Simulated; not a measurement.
# SnO2 (P4_2/mnm): the host for defect calculations

Aim: the runs on the perfect crystal SnO2 (P4_2/mnm) that a defect calculation needs first.

Program: an electronic-structure code. Level of theory: plane-wave PAW DFT, r2SCAN; single point of the host's primitive cell on a dense mesh; PAW set soft_1, in the first sound run; inputs show where later runs differ. Results are calculated unless marked as measured.

## Step 1: The structure

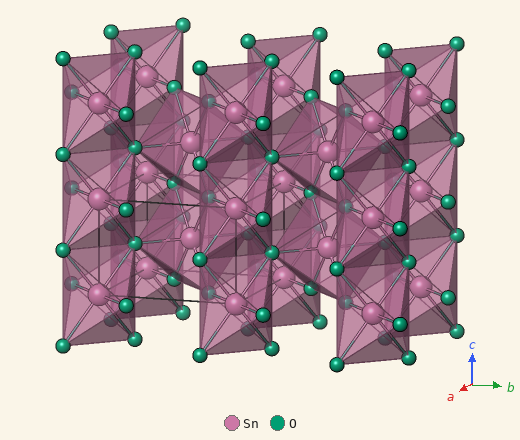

The starting structure, seen slightly off an axis (tin pink, oxygen teal). 1×2×2 cells are drawn. Some periodic images of atoms are drawn too.

## Step 2: Primitive cell on a dense mesh

A dense mesh gives the host's converged energy, against which the supercell's sampling is tested.

The input, dense/input.yaml:

```yaml
crystal:
  lattice:
    - [4.7577515366, 0.0, 0.0]
    - [0.0, 4.7577515366, 0.0]
    - [0.0, 0.0, 3.2006814648]
  atoms:
    - { symbol: Sn, position: [0.5, 0.5, 0.5] }
    - { symbol: Sn, position: [0.0, 0.0, 0.0] }
    - { symbol: O, position: [0.1940572332, 0.8059427668, 0.5] }
    - { symbol: O, position: [0.8059427668, 0.1940572332, 0.5] }
    - { symbol: O, position: [0.3059427668, 0.3059427668, 0.0] }
    - { symbol: O, position: [0.6940572332, 0.6940572332, 0.0] }
basis:
  ecutwfc: 500
  xc_grid: 2
hamiltonian:
  xc: r2scan
  pseudopotentials: { kind: paw, paw: { folder: soft_1 } }
kpoints:
  mp_grid: { grid: [6, 6, 9] }
scf:
  occupations: { method: fermi_dirac, width: 0.01 }
  max_iter: 80
```

Launch:

```console
dft run input.yaml --threads 4 --pin off --max-ram 7536MiB --backend cpu --events-out ev --progress --plain --runs-dir out
```

Numbers of over 12 decimals in the logs are rounded to 6 here.

Output:

```text
Engine: dft, aarch64-unknown-linux-gnu
Pseudopotentials: kind: paw
Pseudopotential: Sn, paw, valence charge 14, recommended cutoff 500 eV (meta_gga), soft_1/Sn.paw
Pseudopotential: O, paw, valence charge 6, recommended cutoff 500 eV (meta_gga), soft_1/O.paw
Functional definition: r2SCAN
  parameter k0 = 0.174
  parameter k1 = 0.065
  parameter a1 = 4.9479
  exchange = r2scan_x(k0 = k0, k1 = k1, a1 = a1)
  correlation = r2scan_c
Crystal: 6 atoms, lattice volume = 72.451 Å³
Basis set: ecut = 500 eV, 1867 PW (Γ), exchange–correlation on 72×72×48 points (8 copies of the dense FFT grid, shifted against one another)
Bands: 32, of which v1, the nominal top of the filled ones, is band 26 counted from 1 (25 counted from 0)
Symmetry: 16 space group operations
Space group: P42/mnm (ITA 136), of the structure as read, at distance tolerance 4.2e-5 Å
k-points: 50 of 324
Non-local potential: Sn, projectors of the file, l = 0: 2, l = 1: 2, l = 2: 2, l = 3: 1
Non-local potential: O, projectors of the file, l = 0: 2, l = 1: 2, l = 2: 1
PAW form: soft (Blöchl's): semilocal exchange-correlation on the pseudo side does not see the compensation charge
PAW frozen core: Sn, regenerated for the run's functional (the file was generated under x = pbe(κ = 0.804, μ = 0.219515), c = pbe(β = 0.066725))
PAW frozen core: O, regenerated for the run's functional (the file was generated under x = pbe(κ = 0.804, μ = 0.219515), c = pbe(β = 0.066725))
PAW one-centre angular grid: Sn, 590 points (default); XC on 160 Gauss nodes
PAW one-centre angular grid: O, 302 points (default); XC on 160 Gauss nodes
Initial density: superposition of atomic densities (chi_scale 0.1, normalization cell, long waves kept (reshape's long-wave potential 0.00 eV rms))
Initial wavefunctions: pseudopotential atomic-orbital guess
Functional: x = r2scan, c = r2scan; τ floored in thin density (d = 2e-4 eV/Å³)
SCF iter   1: F=—  HF=-14352.796246 eV  |F-HF|=—  |Δ(HF+E_count)|=         —  Δρ=8.33e-2  dr2=4.00e0  dr2_τ=5.13e-1  ethr=3.10e-3  ⟨swp⟩=6.1  Hψ=7373  notcnv=0
preconditioner: auto → Resta (q_TF=auto, 2.582 Å⁻¹)  ε∞=3.2  [insulator: Δε(μ)=2.000 eV  Ē_g=21.125 eV  σ=0.010 eV  W_gap=1.00  n_scr=18 (ndim 8)  ℏωp=31.5 eV  f_vac=0.000  D(μ)=0.00/eV (n_scr^D=0)  ε∞_Penn≈3.2]
SCF iter   2: F=—  HF=-14352.423500 eV  |F-HF|=—  |Δ(HF+E_count)|=   3.73e-1  Δρ=4.08e-2  dr2=6.40e-1  dr2_τ=6.60e-2  ethr=3.10e-3  ⟨swp⟩=2.0  Hψ=3005  notcnv=0  defer=88
SCF iter   3: F=—  HF=-14352.557127 eV  |F-HF|=—  |Δ(HF+E_count)|=   1.34e-1  Δρ=1.35e-2  dr2=1.03e-1  dr2_τ=7.75e-3  ethr=1.23e-3  ⟨swp⟩=3.1  Hψ=2809  notcnv=0  defer=38
automatic band count: iteration 3 solves 31 bands in place of 32: the levels show a gap, and the empty bands left out lie too high to hold charge; the band table lists the bands solved (type scf.n_extra_bands for more)
SCF iter   4: F=—  HF=-14352.566054 eV  |F-HF|=—  |Δ(HF+E_count)|=   8.93e-3  Δρ=2.49e-3  dr2=2.24e-3  dr2_τ=3.72e-4  ethr=1.99e-4  ⟨swp⟩=2.2  Hψ=2334  notcnv=0  defer=38
SCF iter   5: F=—  HF=-14352.567322 eV  |F-HF|=—  |Δ(HF+E_count)|=   1.27e-3  Δρ=6.19e-4  dr2=1.52e-4  dr2_τ=1.66e-5  ethr=4.31e-6  ⟨swp⟩=2.0  Hψ=2290  notcnv=0  defer=38
SCF iter   6: F=—  HF=-14352.567420 eV  |F-HF|=—  |Δ(HF+E_count)|=   9.78e-5  Δρ=1.10e-4  dr2=6.09e-6  dr2_τ=7.06e-7  ethr=2.92e-7  ⟨swp⟩=2.1  Hψ=2420  notcnv=0  defer=38
SCF iter   7: F=—  HF=-14352.567425 eV  |F-HF|=—  |Δ(HF+E_count)|=   5.12e-6  Δρ=9.10e-6  dr2=4.81e-8  dr2_τ=3.28e-9  ethr=1.92e-10  ⟨swp⟩=2.4  Hψ=5298  notcnv=0
SCF iter   8: F=-14352.567425 eV  HF=-14352.567425 eV  |F-HF|=5.04e-10  |Δ(HF+E_count)|=   2.84e-8  Δρ=1.72e-6  dr2=2.04e-9  dr2_τ=1.23e-10  ethr=9.25e-11  ⟨swp⟩=1.0  Hψ=4196  notcnv=0
SCF 1 converged in 8 iterations: F = -14352.567425 eV  dr2 = 2.04e-9
  greatest PAW one-centre occupation: 0.995 electrons in one spin orbital (limit 2), on the Sn atom at site 0 (counted from 0), in its partial waves of l = 2
SCF converged after 8 iterations
Free energy (F): -14352.567425 eV
Harris-Foulkes:  -14352.567425 eV  (|F-HF|=5.04e-10)
Internal energy: -14352.567425 eV  (E = F + TS)
E sigma→0 (E₀):  -14352.567425 eV
Fermi energy:    9.831411 eV
--- Per-component energies (eV) ---
  E_band       = -161.230973
  E_kinetic    = 1021.277798
  E_local      = -3187.884979  (includes V_loc(G=0)·N_el)
  E_nonlocal   = 497.905829
  E_hartree    = 1454.875474
  E_xc         = -512.835876
  E_vxc        = -575.786644  (∫ρ·V_xc dr)
  E_paw        = -9460.289668  (= ΣΔE_a)
  E_vpaw       = -862.593355  (= ΣTr[D̂ρ^β])
  E_aug_tail   = 0.001225  (compensation charges beyond the density's cutoff)
  E_vtau       = 36.098586  (kinetic-family band-sum trace: ∫τ·v_τ [+ j·A + Jᵃ·Aᵃ] dr)
  E_ewald      = -4166.960106
  E_core_change = 1.342878  (= ΣΔE_core)
  E_smearing   = -0.000000  (= −TS)
  E_closure    = -0.000000  (closes the sum)
  Σ components = -14352.567425   (vs F -14352.567425, Δ=0.00e0)
```

Wall time 4 s (4 threads of Arm Neoverse V1, shared host); peak memory 0.41 GiB.

The column dr2 measures how far the density is from self-consistency, as an energy; F and HF (Harris–Foulkes) agree once it is small.

## Step 3: Self-consistent run

This step: plane-wave PAW DFT, r2SCAN; single point of the defect-free supercell, a test of its k-points; PAW set soft_1.

System of this step: SnO2 (P4_2/mnm). Symmetry: P4_2/mnm, No. 136, tetragonal system. Conventional cell: a = 4.758 Å, b = 4.758 Å, c = 3.201 Å, α = 90.00°, β = 90.00°, γ = 90.00°. Nearest to Sn lie 6 O at 2.06 to 2.07 Å. Nearest to O lie 3 Sn at 2.06 to 2.07 Å. Farther neighbours and most contacts between anions are not listed.

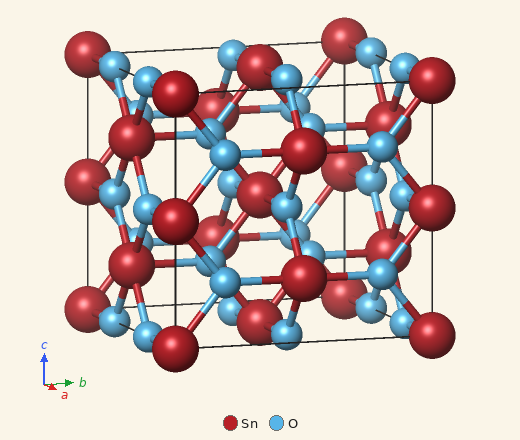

The cell of this step (tin red, oxygen blue). Some periodic images of atoms are drawn too.

The input, pristine.sampling/input.yaml:

```yaml
crystal:
  lattice:
    - [4.7577515366, 4.7577515366, 0.0]
    - [-4.7577515366, 4.7577515366, 0.0]
    - [0.0, 0.0, 6.4013629297]
  atoms:
    - { symbol: Sn, position: [0.0, 0.5, 0.25] }
    - { symbol: Sn, position: [0.5, 0.0, 0.25] }
    - { symbol: Sn, position: [0.0, 0.0, 0.0] }
    - { symbol: Sn, position: [0.5, 0.5, 0.0] }
    - { symbol: O, position: [0.0, 0.8059427668, 0.25] }
    - { symbol: O, position: [0.5, 0.3059427668, 0.25] }
    - { symbol: O, position: [0.0, 0.1940572332, 0.25] }
    - { symbol: O, position: [0.5, 0.6940572332, 0.25] }
    - { symbol: O, position: [0.3059427668, 0.0, 0.0] }
    - { symbol: O, position: [0.8059427668, 0.5, 0.0] }
    - { symbol: O, position: [0.1940572332, 0.5, 0.0] }
    - { symbol: O, position: [0.6940572332, 0.0, 0.0] }
    - { symbol: Sn, position: [0.0, 0.5, 0.75] }
    - { symbol: Sn, position: [0.5, 0.0, 0.75] }
    - { symbol: Sn, position: [0.0, 0.0, 0.5] }
    - { symbol: Sn, position: [0.5, 0.5, 0.5] }
    - { symbol: O, position: [0.0, 0.8059427668, 0.75] }
    - { symbol: O, position: [0.5, 0.3059427668, 0.75] }
    - { symbol: O, position: [0.0, 0.1940572332, 0.75] }
    - { symbol: O, position: [0.5, 0.6940572332, 0.75] }
    - { symbol: O, position: [0.3059427668, 0.0, 0.5] }
    - { symbol: O, position: [0.8059427668, 0.5, 0.5] }
    - { symbol: O, position: [0.1940572332, 0.5, 0.5] }
    - { symbol: O, position: [0.6940572332, 0.0, 0.5] }
basis:
  ecutwfc: 500
  xc_grid: 2
hamiltonian:
  xc: r2scan
  pseudopotentials: { kind: paw, paw: { folder: soft_1 } }
kpoints:
  mp_grid: { grid: [1, 1, 1], shift: [0.25, 0.25, 0.25] }
scf:
  occupations: { method: fermi_dirac, width: 0.01 }
  max_iter: 80
```

Output:

```text
[...]
Crystal: 24 atoms, lattice volume = 289.805 Å³
Basis set: ecut = 500 eV, 7367 PW (Γ), exchange–correlation on 100×100×96 points (8 copies of the dense FFT grid, shifted against one another)
Bands: 128, of which v1, the nominal top of the filled ones, is band 104 counted from 1 (103 counted from 0)
Symmetry: 16 space group operations
k-points: 1
[...]
SCF iter   1: F=—  HF=-57411.203777 eV  |F-HF|=—  |Δ(HF+E_count)|=         —  Δρ=8.32e-2  dr2=1.59e1  dr2_τ=2.05e0  ethr=3.10e-3  ⟨swp⟩=6.0  Hψ=496  notcnv=0
[...]
SCF iter   8: F=-57410.300783 eV  HF=-57410.300783 eV  |F-HF|=1.09e-10  |Δ(HF+E_count)|=   1.29e-7  Δρ=1.35e-6  dr2=5.02e-9  dr2_τ=3.22e-10  ethr=7.77e-11  ⟨swp⟩=1.0  Hψ=293  notcnv=0
SCF 1 converged in 8 iterations: F = -57410.300783 eV  dr2 = 5.02e-9
[...]
SCF converged after 8 iterations
Free energy (F): -57410.300783 eV
[...]
Internal energy: -57410.300783 eV  (E = F + TS)
E sigma→0 (E₀):  -57410.300783 eV
Fermi energy:    10.595672 eV
[...]
```

Run time: 1.9 s. Hardware: 4 threads; peak memory 0.58 GiB.

This step gave:

```yaml
energy_over_dense_mesh: -0.001295 eV/atom
```

## Step 4: Defect free supercell relaxed from its symmetric sites

This cell, the one that will hold the defects, is built from the relaxed host. Its coarser k-points can move the atoms a little, so it is relaxed from the symmetric sites, as the reference for the test of stability.

This step: plane-wave PAW DFT, r2SCAN; relaxation of the defect-free supercell from its symmetric sites; PAW set soft_1.

pristine.symmetric/input.yaml, as its differences from pristine.sampling/input.yaml of step 3:

```diff
@@ -41 +41,12 @@
   max_iter: 80
+output:
+  forces: true
+relax:
+  f_tol: 0.01
+  max_steps: 60
+  escape_saddle: false
+checkpoint:
+  write: "../pristine.symmetric.run"
+  compress: false
+  write_wavefunctions: false
+  write_every: 100000
```

Output:

```text
[... repeated set-up lines and file paths are left out, and long positions are rounded to six places ...]
[...]
Crystal: 24 atoms, lattice volume = 289.805 Å³
Basis set: ecut = 500 eV, 7367 PW (Γ), exchange–correlation on 100×100×96 points (8 copies of the dense FFT grid, shifted against one another)
Bands: 128, of which v1, the nominal top of the filled ones, is band 104 counted from 1 (103 counted from 0)
Symmetry: 16 space group operations
k-points: 1
[...]
SCF iter   1: F=—  HF=-57411.203778 eV  |F-HF|=—  |Δ(HF+E_count)|=         —  Δρ=8.32e-2  dr2=1.59e1  dr2_τ=2.05e0  ethr=3.10e-3  ⟨swp⟩=6.0  Hψ=496  notcnv=0
[...]
SCF iter   7: F=-57410.300783 eV  HF=-57410.300783 eV  |F-HF|=8.98e-8  |Δ(HF+E_count)|=   3.56e-6  Δρ=9.11e-6  dr2=1.87e-7  dr2_τ=1.20e-8  ethr=1.20e-9  ⟨swp⟩=5.0  Hψ=483  notcnv=0
SCF 1 converged in 7 iterations: F = -57410.300783 eV  dr2 = 1.87e-7
[...]
relax step   1: F+E_penalty+E_count = -57410.30078294 eV  Δ(F+E_penalty+E_count) = +0.000e0 eV  max|allowed force component| = 1.128e-2 eV/Å  Δτ_max = 0.0000 Å  (7 SCF iters, dr2 threshold 2.50e-6 eV, accepted)
[... the SCF cycles and remarks between the steps are left out from here to the last step ...]
relax step   2: F+E_penalty+E_count = -57410.30161898 eV  Δ(F+E_penalty+E_count) = -8.360e-4 eV  max|allowed force component| = 7.888e-3 eV/Å  Δτ_max = 0.0040 Å  (5 SCF iters, accepted)
SCF iter   1: F=—  HF=-57410.298135 eV  |F-HF|=—  |Δ(HF+E_count)|=         —  Δρ=2.17e-3  dr2=3.69e-3  dr2_τ=1.04e-1  ethr=1.78e-5  ⟨swp⟩=3.0  Hψ=265  notcnv=0  defer=9
[...]
SCF iter   7: F=-57410.302759 eV  HF=-57410.302759 eV  |F-HF|=2.21e-9  |Δ(HF+E_count)|=   7.57e-8  Δρ=1.98e-6  dr2=6.99e-9  dr2_τ=7.02e-10  ethr=4.81e-11  ⟨swp⟩=5.0  Hψ=396  notcnv=0
SCF 3 converged in 7 iterations: F = -57410.302759 eV  dr2 = 6.99e-9
relax step   3: F+E_penalty+E_count = -57410.30275901 eV  Δ(F+E_penalty+E_count) = -1.140e-3 eV  max|allowed force component| = 1.133e-3 eV/Å  Δτ_max = 0.0135 Å  (7 SCF iters, accepted)
iter 1 solved again at ethr=3.30e-12 eV; its pass at ethr=3.10e-3 eV (dr2=6.86e-9 eV) is discarded
[...]
SCF iter   2: F=-57410.302759 eV  HF=-57410.302759 eV  |F-HF|=4.22e-10  |Δ(HF+E_count)|=  8.15e-10  Δρ=9.85e-7  dr2=1.90e-9  dr2_τ=9.41e-11  ethr=3.30e-12  ⟨swp⟩=3.0  Hψ=267  notcnv=0
SCF 4 converged in 2 iterations: F = -57410.302759 eV  dr2 = 1.90e-9
SCF converged after 2 iterations
Free energy (F): -57410.302759 eV
[...]
Internal energy: -57410.302759 eV  (E = F + TS)
E sigma→0 (E₀):  -57410.302759 eV
Fermi energy:    10.590683 eV
[...]
--- Forces (eV/Å), atoms counted from 1 ---
  atom   1  Sn     0.00000000     0.00000000    -0.00000000
  atom   2  Sn     0.00000000     0.00000000    -0.00000000
  atom   3  Sn    -0.00000000    -0.00000000    -0.00000000
  atom   4  Sn    -0.00000000    -0.00000000    -0.00000000
  atom   5  O     -0.00112377     0.00038979    -0.00063632
  atom   6  O     -0.00112377     0.00038979    -0.00063632
  atom   7  O      0.00112377    -0.00038979     0.00063632
  atom   8  O      0.00112377    -0.00038979     0.00063632
  atom   9  O      0.00112377     0.00038979    -0.00063632
  atom  10  O      0.00112377     0.00038979    -0.00063632
  atom  11  O     -0.00112377    -0.00038979     0.00063632
  atom  12  O     -0.00112377    -0.00038979     0.00063632
  atom  13  Sn     0.00000000     0.00000000    -0.00000000
  atom  14  Sn     0.00000000     0.00000000    -0.00000000
  atom  15  Sn     0.00000000    -0.00000000    -0.00000000
  atom  16  Sn    -0.00000000    -0.00000000    -0.00000000
  atom  17  O     -0.00112377     0.00038979    -0.00063632
  atom  18  O     -0.00112377     0.00038979    -0.00063632
  atom  19  O      0.00112377    -0.00038979     0.00063632
  atom  20  O      0.00112377    -0.00038979     0.00063632
  atom  21  O      0.00112377     0.00038979    -0.00063632
  atom  22  O      0.00112377     0.00038979    -0.00063632
  atom  23  O     -0.00112377    -0.00038979     0.00063632
  atom  24  O     -0.00112377    -0.00038979     0.00063632
  max |Σ_I F_I| component: 2.17e-19 eV/Å
--- Relaxed structure (3 steps of the walk, 3 accepted, 0 SCFs on fresh bases) ---
  F+E_penalty+E_count = -57410.30275901 eV   max|allowed force component| = 1.133e-3 eV/Å
  atoms:
    - { symbol: Sn, position: [0.0, 0.5, 0.25] }
    - { symbol: Sn, position: [0.5, 0.0, 0.25] }
    - { symbol: Sn, position: [0, 0, 0] }
    - { symbol: Sn, position: [0.5, 0.5, 0] }
    - { symbol: O, position: [0.002591, 0.805945, 0.250128] }
    - { symbol: O, position: [0.502591, 0.305945, 0.250128] }
    - { symbol: O, position: [-0.002591, 0.194055, 0.249872] }
    - { symbol: O, position: [0.497409, 0.694055, 0.249872] }
    - { symbol: O, position: [0.305945, 0.002591, 0.000128] }
    - { symbol: O, position: [0.805945, 0.502591, 0.000128] }
    - { symbol: O, position: [0.194055, 0.497409, -0.000128] }
    - { symbol: O, position: [0.694055, -0.002591, -0.000128] }
    - { symbol: Sn, position: [0.0, 0.5, 0.750000] }
    - { symbol: Sn, position: [0.5, 0.0, 0.750000] }
    - { symbol: Sn, position: [0, 0, 0.5] }
    - { symbol: Sn, position: [0.5, 0.5, 0.5] }
    - { symbol: O, position: [0.002591, 0.805945, 0.750128] }
    - { symbol: O, position: [0.502591, 0.305945, 0.750128] }
    - { symbol: O, position: [-0.002591, 0.194055, 0.749872] }
    - { symbol: O, position: [0.497409, 0.694055, 0.749872] }
    - { symbol: O, position: [0.305945, 0.002591, 0.500128] }
    - { symbol: O, position: [0.805945, 0.502591, 0.500128] }
    - { symbol: O, position: [0.194055, 0.497409, 0.499872] }
    - { symbol: O, position: [0.694055, -0.002591, 0.499872] }
```

Run time: 5.3 s. Hardware: 4 threads; peak memory 0.6 GiB.

The steps of the relaxation:

```tsv
step	energy less that of the first step (eV)	largest force component (eV/Å)
1	0.0000	0.0113
2	-0.0008	0.0079
3	-0.0020	0.0011
```

Forces are held to the 16 operations that the run works with; a distortion that breaks them can't arise in this run.

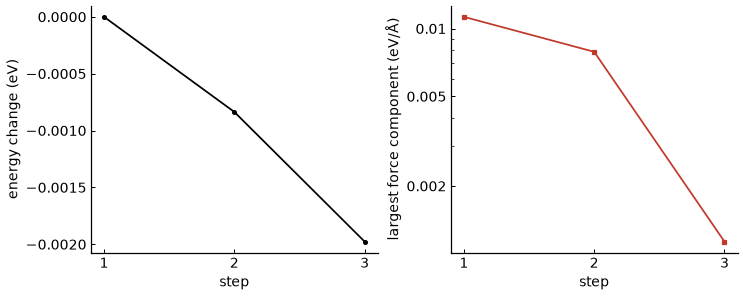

Energy and largest force along the relaxation.

The atoms that moved most (Å):

```tsv
atom	dx	dy	dz	length
O20	-0.012	-0.012	-0.001	0.017
O8	-0.012	-0.012	-0.001	0.017
O11	0.012	-0.012	-0.001	0.017
O12	0.012	-0.012	-0.001	0.017
O10	-0.012	0.012	0.001	0.017
O22	-0.012	0.012	0.001	0.017
O24	0.012	-0.012	-0.001	0.017
O23	0.012	-0.012	-0.001	0.017
```

The relaxed structure:

```xyz
24
Lattice="4.7578 4.7578 0.0000 -4.7578 4.7578 0.0000 0.0000 0.0000 6.4014" Properties=species:S:1:pos:R:3 pbc="T T T"
Sn   -2.3789    2.3789    1.6003
Sn    2.3789    2.3789    1.6003
Sn    0.0000    0.0000    0.0000
Sn    0.0000    4.7578    0.0000
O    -3.8222    3.8468    1.6012
O     0.9356    3.8468    1.6012
O    -0.9356    0.9109    1.5995
O    -0.9356    5.6687    1.5995
O     1.4433    1.4679    0.0008
O     1.4433    6.2257    0.0008
O    -1.4433    3.2898   -0.0008
O     3.3145    3.2898   -0.0008
Sn   -2.3789    2.3789    4.8010
Sn    2.3789    2.3789    4.8010
Sn    0.0000    0.0000    3.2007
Sn    0.0000    4.7578    3.2007
O    -3.8222    3.8468    4.8018
O     0.9356    3.8468    4.8018
O    -0.9356    0.9109    4.8002
O    -0.9356    5.6687    4.8002
O     1.4433    1.4679    3.2015
O     1.4433    6.2257    3.2015
O    -1.4433    3.2898    3.1999
O     3.3145    3.2898    3.1999
```

(Part 1 of 2 ends here.)

[Logs are printed without paths, hosts, clocks, repeated set-up lines and the standing remarks that a program may print on its own settings, such as how far it seeks lower states.]

[Hosts, paths, dates, database ids (printed as entryN), source tags and the programs' standing remarks are cut or masked in the printed files.]

[Runs of the host that timed out are not shown.]

[For some hosts the program warned that the k-mesh of the response run may be too coarse for force constants and the static dielectric constant; such warnings are not always shown.]

[The program warned that the k-mesh of a response run behind this text may be too coarse: force constants, and the static dielectric constant and all else formed from them, are not shown converged.]
